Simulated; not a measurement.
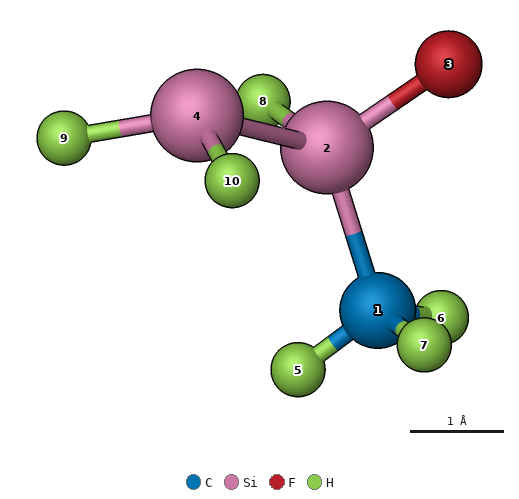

*The structure as given in the input (ball-and-stick view, seen at a tilt; atoms are numbered from 1 in the order of the input).*

## Run report: CH₆FSi₂, molecular dynamics (part 1 of 3)

- system: CH₆FSi₂, multiplicity 2, SMILES C[SiH](F)[SiH2]
- method: UKS revPBE/6-31G*

The geometry comes from this level: PBE0-D4/def2-TZVP. Figures and captions count atoms from 1; the log counts them from 0 in places.

**Input file**
```yaml
crystal:
  periodic: [false, false, false]
  atoms:
    - {symbol: C, position_ang: [0.076513, 1.465611, 0.241162]}
    - {symbol: Si, position_ang: [-0.388544, -0.284923, 0.666014]}
    - {symbol: F, position_ang: [0.263750, -0.631790, 2.095409]}
    - {symbol: Si, position_ang: [0.343785, -1.879094, -0.871093]}
    - {symbol: H, position_ang: [-0.393673, 1.763053, -0.699696]}
    - {symbol: H, position_ang: [-0.259764, 2.149292, 1.025285]}
    - {symbol: H, position_ang: [1.157797, 1.569823, 0.130163]}
    - {symbol: H, position_ang: [-1.863416, -0.419397, 0.808925]}
    - {symbol: H, position_ang: [-0.587154, -2.077677, -2.016195]}
    - {symbol: H, position_ang: [1.733906, -1.705899, -1.376873]}
basis:
  gaussian: {orbitals: "6-31G*"}
magnetization: {spin_polarized: true, initial_magnetization: 1}
hamiltonian: {xc: {name: revPBE}}
md: {timestep: 0.5 fs, n_steps: 50, ensemble: nve, temperature: 1000, initial_velocities: maxwell_boltzmann, seed: 274}
```

Launched with:
```bash
dft run in.yaml --threads 4 --pin off --events-out ev --progress --plain --max-ram 10444MiB
```

**Output**
```
Functional definition: revPBE
  name "revPBE"
  cite "Zhang & Yang, Phys. Rev. Lett. 80, 890 (1998) doi:10.1103/PhysRevLett.80.890"
  cite "Perdew, Burke & Ernzerhof, Phys. Rev. Lett. 77, 3865 (1996) doi:10.1103/PhysRevLett.77.3865"
  parameter kappa = 1.245
  parameter beta = 0.06672455060314922
  exchange = pbe_x(kappa = kappa, mu = beta*pi^2/3)
  correlation = pbe_c(beta = beta)
971 factors; their error is unknown
mean field evaluation 1: about -19595.5334 eV, gradient 3.8e1 eV
mean field evaluation 2: about -19583.8150 eV, gradient 6.0e1 eV
mean field evaluation 4: about -19601.7465 eV, gradient 4.0e0 eV
mean field evaluation 8: about -19601.8109 eV, gradient 3.3e-1 eV
mean field evaluation 16: about -19601.7225 eV, gradient 1.7e-4 eV
mean field -19601.72252299 eV, -720.3500161952 hartree, gradient 2.0e-5 eV, S^2 0.753665; 0 other end points of the search recorded, 0 dependent functions left out
the calculation of the forces begins
reference -19601.72257131 eV, -720.3500179711 hartree; 25, 24 occupied and 55, 56 virtual orbitals, 971 factors
md step     0: t =     0.00 fs  T =  1000.0 K  F+E_penalty+E_count = -19601.72252299 eV  E_kin = 1.034080 eV  conserved = -19600.68844300 eV  (30 SCF iters)
these checks for a lower state are left out or cut short: starts, cluster_reference, orbital_swaps, neighbouring_geometries, increment
971 factors; their error is unknown
mean field -19601.68856140 eV, -720.3487681297 hartree, gradient 1.1e-5 eV, S^2 0.753656; 0 other end points of the search recorded, 0 dependent functions left out
the calculation of the forces begins
reference -19601.68860979 eV, -720.3487699081 hartree; 25, 24 occupied and 55, 56 virtual orbitals, 971 factors
md step     1: t =     0.50 fs  T =   967.4 K  F+E_penalty+E_count = -19601.68856140 eV  E_kin = 1.000366 eV  conserved = -19600.68819494 eV  (31 SCF iters)
[... from here on the SCF iterations and repeated set-up lines of each step are left out, up to the last step ...]
md step     2: t =     1.00 fs  T =   894.4 K  F+E_penalty+E_count = -19601.61158810 eV  E_kin = 0.924908 eV  conserved = -19600.68668039 eV  (31 SCF iters)
md step     3: t =     1.50 fs  T =   804.7 K  F+E_penalty+E_count = -19601.51651354 eV  E_kin = 0.832112 eV  conserved = -19600.68440170 eV  (31 SCF iters)
md step     4: t =     2.00 fs  T =   731.0 K  F+E_penalty+E_count = -19601.43858764 eV  E_kin = 0.755865 eV  conserved = -19600.68272235 eV  (31 SCF iters)
md step     5: t =     2.50 fs  T =   696.7 K  F+E_penalty+E_count = -19601.40323781 eV  E_kin = 0.720419 eV  conserved = -19600.68281912 eV  (31 SCF iters)
md step     6: t =     3.00 fs  T =   701.0 K  F+E_penalty+E_count = -19601.40933849 eV  E_kin = 0.724884 eV  conserved = -19600.68445399 eV  (31 SCF iters)
md step     7: t =     3.50 fs  T =   721.6 K  F+E_penalty+E_count = -19601.43243798 eV  E_kin = 0.746156 eV  conserved = -19600.68628213 eV  (31 SCF iters)
md step     8: t =     4.00 fs  T =   731.7 K  F+E_penalty+E_count = -19601.44389455 eV  E_kin = 0.756666 eV  conserved = -19600.68722873 eV  (30 SCF iters)
md step     9: t =     4.50 fs  T =   715.6 K  F+E_penalty+E_count = -19601.42715079 eV  E_kin = 0.740009 eV  conserved = -19600.68714134 eV  (30 SCF iters)
md step    10: t =     5.00 fs  T =   671.8 K  F+E_penalty+E_count = -19601.38114605 eV  E_kin = 0.694714 eV  conserved = -19600.68643230 eV  (31 SCF iters)
md step    11: t =     5.50 fs  T =   608.7 K  F+E_penalty+E_count = -19601.31498481 eV  E_kin = 0.629439 eV  conserved = -19600.68554620 eV  (31 SCF iters)
md step    12: t =     6.00 fs  T =   538.3 K  F+E_penalty+E_count = -19601.24139016 eV  E_kin = 0.556655 eV  conserved = -19600.68473498 eV  (31 SCF iters)
md step    13: t =     6.50 fs  T =   472.5 K  F+E_penalty+E_count = -19601.17263363 eV  E_kin = 0.488557 eV  conserved = -19600.68407635 eV  (30 SCF iters)
md step    14: t =     7.00 fs  T =   421.1 K  F+E_penalty+E_count = -19601.11898936 eV  E_kin = 0.435416 eV  conserved = -19600.68357382 eV  (31 SCF iters)
md step    15: t =     7.50 fs  T =   391.8 K  F+E_penalty+E_count = -19601.08837536 eV  E_kin = 0.405134 eV  conserved = -19600.68324147 eV  (32 SCF iters)
md step    16: t =     8.00 fs  T =   389.5 K  F+E_penalty+E_count = -19601.08595024 eV  E_kin = 0.402810 eV  conserved = -19600.68313981 eV  (31 SCF iters)
md step    17: t =     8.50 fs  T =   415.6 K  F+E_penalty+E_count = -19601.11314015 eV  E_kin = 0.429786 eV  conserved = -19600.68335436 eV  (32 SCF iters)
md step    18: t =     9.00 fs  T =   466.6 K  F+E_penalty+E_count = -19601.16639623 eV  E_kin = 0.482455 eV  conserved = -19600.68394137 eV  (32 SCF iters)
md step    19: t =     9.50 fs  T =   533.4 K  F+E_penalty+E_count = -19601.23647400 eV  E_kin = 0.551595 eV  conserved = -19600.68487915 eV  (30 SCF iters)
md step    20: t =    10.00 fs  T =   602.4 K  F+E_penalty+E_count = -19601.30894360 eV  E_kin = 0.622893 eV  conserved = -19600.68605034 eV  (31 SCF iters)
md step    21: t =    10.50 fs  T =   656.6 K  F+E_penalty+E_count = -19601.36624329 eV  E_kin = 0.679017 eV  conserved = -19600.68722675 eV  (32 SCF iters)
md step    22: t =    11.00 fs  T =   680.3 K  F+E_penalty+E_count = -19601.39150696 eV  E_kin = 0.703474 eV  conserved = -19600.68803341 eV  (31 SCF iters)
md step    23: t =    11.50 fs  T =   663.9 K  F+E_penalty+E_count = -19601.37453877 eV  E_kin = 0.686576 eV  conserved = -19600.68796321 eV  (31 SCF iters)
md step    24: t =    12.00 fs  T =   611.8 K  F+E_penalty+E_count = -19601.31930012 eV  E_kin = 0.632669 eV  conserved = -19600.68663147 eV  (31 SCF iters)
md step    25: t =    12.50 fs  T =   545.8 K  F+E_penalty+E_count = -19601.24871538 eV  E_kin = 0.564376 eV  conserved = -19600.68433947 eV  (30 SCF iters)
md step    26: t =    13.00 fs  T =   499.5 K  F+E_penalty+E_count = -19601.19892031 eV  E_kin = 0.516547 eV  conserved = -19600.68237324 eV  (31 SCF iters)
md step    27: t =    13.50 fs  T =   500.6 K  F+E_penalty+E_count = -19601.19985470 eV  E_kin = 0.517696 eV  conserved = -19600.68215920 eV  (31 SCF iters)
md step    28: t =    14.00 fs  T =   552.2 K  F+E_penalty+E_count = -19601.25486914 eV  E_kin = 0.571064 eV  conserved = -19600.68380543 eV  (31 SCF iters)
md step    29: t =    14.50 fs  T =   631.6 K  F+E_penalty+E_count = -19601.33915728 eV  E_kin = 0.653155 eV  conserved = -19600.68600218 eV  (31 SCF iters)
md step    30: t =    15.00 fs  T =   706.8 K  F+E_penalty+E_count = -19601.41834055 eV  E_kin = 0.730911 eV  conserved = -19600.68742995 eV  (31 SCF iters)
md step    31: t =    15.50 fs  T =   754.7 K  F+E_penalty+E_count = -19601.46817082 eV  E_kin = 0.780446 eV  conserved = -19600.68772465 eV  (31 SCF iters)
md step    32: t =    16.00 fs  T =   767.8 K  F+E_penalty+E_count = -19601.48118968 eV  E_kin = 0.793949 eV  conserved = -19600.68724033 eV  (32 SCF iters)
md step    33: t =    16.50 fs  T =   750.5 K  F+E_penalty+E_count = -19601.46249752 eV  E_kin = 0.776043 eV  conserved = -19600.68645439 eV  (32 SCF iters)
md step    34: t =    17.00 fs  T =   712.9 K  F+E_penalty+E_count = -19601.42288220 eV  E_kin = 0.737223 eV  conserved = -19600.68565937 eV  (32 SCF iters)
md step    35: t =    17.50 fs  T =   666.5 K  F+E_penalty+E_count = -19601.37416812 eV  E_kin = 0.689213 eV  conserved = -19600.68495513 eV  (31 SCF iters)
md step    36: t =    18.00 fs  T =   621.8 K  F+E_penalty+E_count = -19601.32730757 eV  E_kin = 0.642953 eV  conserved = -19600.68435416 eV  (32 SCF iters)
md step    37: t =    18.50 fs  T =   587.9 K  F+E_penalty+E_count = -19601.29183912 eV  E_kin = 0.607962 eV  conserved = -19600.68387699 eV  (32 SCF iters)
md step    38: t =    19.00 fs  T =   572.2 K  F+E_penalty+E_count = -19601.27532861 eV  E_kin = 0.591734 eV  conserved = -19600.68359423 eV  (32 SCF iters)
md step    39: t =    19.50 fs  T =   578.8 K  F+E_penalty+E_count = -19601.28217249 eV  E_kin = 0.598566 eV  conserved = -19600.68360606 eV  (30 SCF iters)
md step    40: t =    20.00 fs  T =   607.4 K  F+E_penalty+E_count = -19601.31205848 eV  E_kin = 0.628071 eV  conserved = -19600.68398734 eV  (32 SCF iters)
md step    41: t =    20.50 fs  T =   651.9 K  F+E_penalty+E_count = -19601.35889771 eV  E_kin = 0.674156 eV  conserved = -19600.68474194 eV  (32 SCF iters)
md step    42: t =    21.00 fs  T =   701.2 K  F+E_penalty+E_count = -19601.41090013 eV  E_kin = 0.725106 eV  conserved = -19600.68579378 eV  (32 SCF iters)
md step    43: t =    21.50 fs  T =   739.8 K  F+E_penalty+E_count = -19601.45199567 eV  E_kin = 0.765018 eV  conserved = -19600.68697732 eV  (31 SCF iters)
md step    44: t =    22.00 fs  T =   751.2 K  F+E_penalty+E_count = -19601.46478410 eV  E_kin = 0.776801 eV  conserved = -19600.68798315 eV  (32 SCF iters)
md step    45: t =    22.50 fs  T =   722.8 K  F+E_penalty+E_count = -19601.43570156 eV  E_kin = 0.747399 eV  conserved = -19600.68830226 eV  (32 SCF iters)
md step    46: t =    23.00 fs  T =   653.2 K  F+E_penalty+E_count = -19601.36280267 eV  E_kin = 0.675424 eV  conserved = -19600.68737848 eV  (31 SCF iters)
md step    47: t =    23.50 fs  T =   559.1 K  F+E_penalty+E_count = -19601.26334522 eV  E_kin = 0.578178 eV  conserved = -19600.68516685 eV  (32 SCF iters)
md step    48: t =    24.00 fs  T =   474.1 K  F+E_penalty+E_count = -19601.17296021 eV  E_kin = 0.490217 eV  conserved = -19600.68274322 eV  (32 SCF iters)
md step    49: t =    24.50 fs  T =   432.2 K  F+E_penalty+E_count = -19601.12876196 eV  E_kin = 0.446904 eV  conserved = -19600.68185794 eV  (32 SCF iters)
these checks for a lower state are left out or cut short: starts, cluster_reference, orbital_swaps, neighbouring_geometries, increment
971 factors; their error is unknown
mean field -19601.14410479 eV, -720.3287597184 hartree, gradient 1.8e-5 eV, S^2 0.753606; 0 other end points of the search recorded, 0 dependent functions left out
the calculation of the forces begins
reference -19601.14415424 eV, -720.3287615358 hartree; 25, 24 occupied and 55, 56 virtual orbitals, 971 factors
971 factors; their error is unknown
mean field evaluation 416: about -19601.2356 eV, gradient 6.1e-2 eV
mean field -19601.14410479 eV, -720.3287597184 hartree, gradient 1.8e-5 eV, S^2 0.753606; 1 other end points of the search recorded, 0 dependent functions left out
the calculation of the forces begins
reference -19601.14415424 eV, -720.3287615358 hartree; 25, 24 occupied and 55, 56 virtual orbitals, 971 factors
md step    50: t =    25.00 fs  T =   445.7 K  F+E_penalty+E_count = -19601.14410479 eV  E_kin = 0.460882 eV  conserved = -19600.68322262 eV  (30 SCF iters)
```

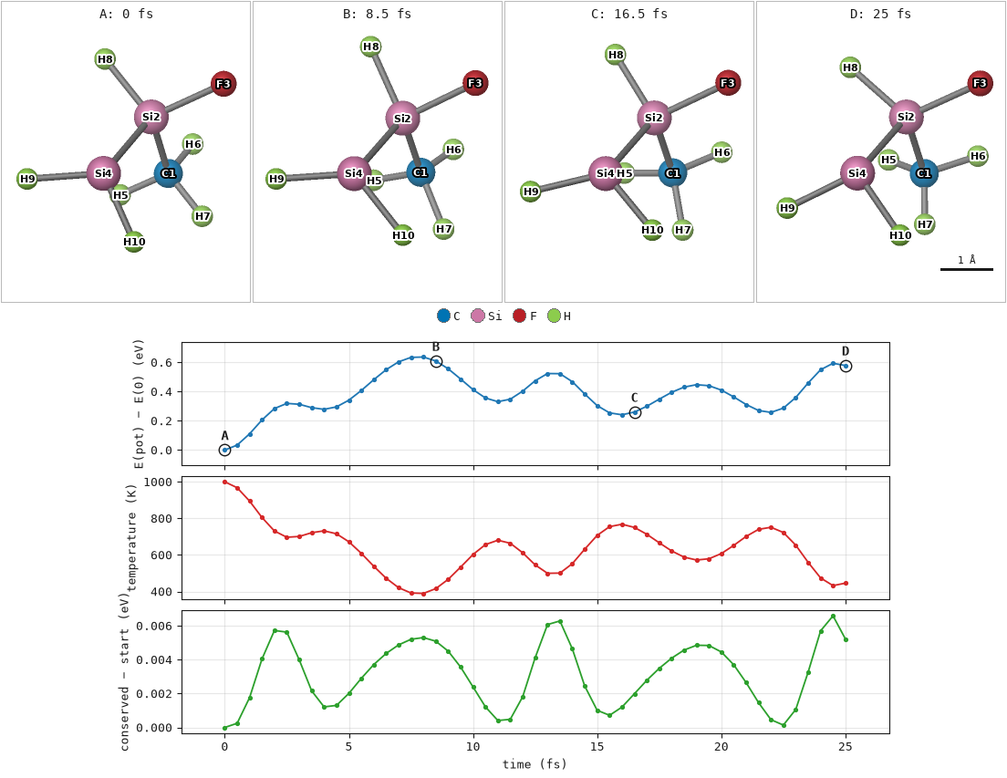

*Frames of the molecular dynamics (ball-and-stick, seen at an oblique angle) above the curves, on which the letters mark them.*

The trajectory kept here has 51 frames over 25 fs. The temperature starts at 1000 K, ranges from 390 to 1000 K and averages 623 K over the second half. The potential energy ends 0.578 eV above its first value. The conserved quantity stays within 0.0066 eV. After an unweighted best fit of the last frame on the first, the root-mean-square displacement is 0.50 Å, and H5 has moved furthest (0.91 Å).

```
Total energy: -19601.14415424 eV, -720.3287615358 hartree
Atom 0 at     0.040627     1.637701     0.247787 Å, force    -3.048429    -0.594591     4.444746 eV/Å
Atom 1 at    -0.403411    -0.247921     0.658862 Å, force    -0.022028     0.703451    -0.829465 eV/Å
Atom 2 at     0.284131    -0.681402     2.118001 Å, force    -0.690883     0.272109    -0.707767 eV/Å
Atom 3 at     0.347086    -1.971859    -0.882149 Å, force     1.000215     0.136417    -0.283217 eV/Å
Atom 4 at    -0.867564     2.230039    -0.028714 Å, force     0.347722    -0.512909    -0.089243 eV/Å
Atom 5 at     0.379775     2.083097     1.255106 Å, force    -0.172263    -0.425059    -1.140737 eV/Å
Atom 6 at     0.774927     1.734394    -0.429151 Å, force     3.085799     0.518120    -2.829417 eV/Å
Atom 7 at    -1.947434    -0.211967     0.554922 Å, force     0.590423    -0.403898     0.580602 eV/Å
Atom 8 at    -0.073626    -2.106138    -2.342364 Å, force    -0.446959     0.242365     0.362041 eV/Å
Atom 9 at     1.887351    -2.012066    -1.135628 Å, force    -0.643598     0.063994     0.492458 eV/Å
Dipole moment:    -0.121810     0.308427    -0.117690 e Å
```

**Trajectory as extended XYZ (Å, eV, eV/Å), 44 of the 51 frames kept, from step=0 to step=50**
```
10
Properties=species:S:1:pos:R:3:forces:R:3 step=0 time_fs=0.0 energy=-19601.72252 temperature=1000.0
C     0.0765    1.4656    0.2412   -0.0038   0.1129  -0.1170
Si   -0.3885   -0.2849    0.6660   -0.2864  -0.1869  -0.6080
F     0.2637   -0.6318    2.0954    0.4785  -0.2583   1.1035
Si    0.3438   -1.8791   -0.8711   -0.0715  -0.1028   0.1584
H    -0.3937    1.7631   -0.6997   -0.1444   0.1625  -0.3286
H    -0.2598    2.1493    1.0253   -0.1046   0.2619   0.2588
H     1.1578    1.5698    0.1302    0.3701   0.0744  -0.0412
H    -1.8634   -0.4194    0.8089   -0.3507  -0.0201  -0.0360
H    -0.5872   -2.0777   -2.0162   -0.1607  -0.0562  -0.2588
H     1.7339   -1.7059   -1.3769    0.2735   0.0126  -0.1310
10
Properties=species:S:1:pos:R:3:forces:R:3 step=1 time_fs=0.5 energy=-19601.68856 temperature=967.4
C     0.0794    1.4662    0.2426   -1.3912   0.4164   0.2266
Si   -0.3875   -0.2827    0.6645   -0.4520  -0.2772  -0.4771
F     0.2623   -0.6327    2.0953    0.5360  -0.2495   1.0755
Si    0.3443   -1.8817   -0.8724   -0.1964  -0.0637   0.2532
H    -0.4128    1.7809   -0.6835   -0.1089   0.0764  -0.3301
H    -0.2587    2.1660    1.0319    0.0897  -0.0849   0.0117
H     1.1269    1.5665    0.1148    1.5386   0.2067  -0.1647
H    -1.8643   -0.4287    0.8396   -0.2512   0.0225  -0.1206
H    -0.5909   -2.0801   -2.0149   -0.1165  -0.0543  -0.2704
H     1.7381   -1.7040   -1.3500    0.3517   0.0077  -0.2042
10
Properties=species:S:1:pos:R:3:forces:R:3 step=2 time_fs=1.0 energy=-19601.61159 temperature=894.4
C     0.0820    1.4668    0.2441   -2.8148   0.7018   0.5450
Si   -0.3865   -0.2805    0.6629   -0.6253  -0.3704  -0.3358
F     0.2608   -0.6337    2.0952    0.5900  -0.2398   1.0409
Si    0.3448   -1.8843   -0.8738   -0.3066  -0.0253   0.3275
H    -0.4322    1.7989   -0.6681   -0.0495  -0.0240  -0.2906
H    -0.2574    2.1825    1.0386    0.2720  -0.4019  -0.2039
H     1.0998    1.5637    0.0991    2.7293   0.3419  -0.3347
H    -1.8659   -0.4379    0.8700   -0.1385   0.0677  -0.2100
H    -0.5950   -2.0827   -2.0143   -0.0653  -0.0506  -0.2722
H     1.7430   -1.7022   -1.3235    0.4086   0.0007  -0.2661
```

Timing: the run behind this (10 atoms in its input) took 50 s of wall time on 4 threads of AMD EPYC 7B13. The host was shared with other jobs. The program was a development build.
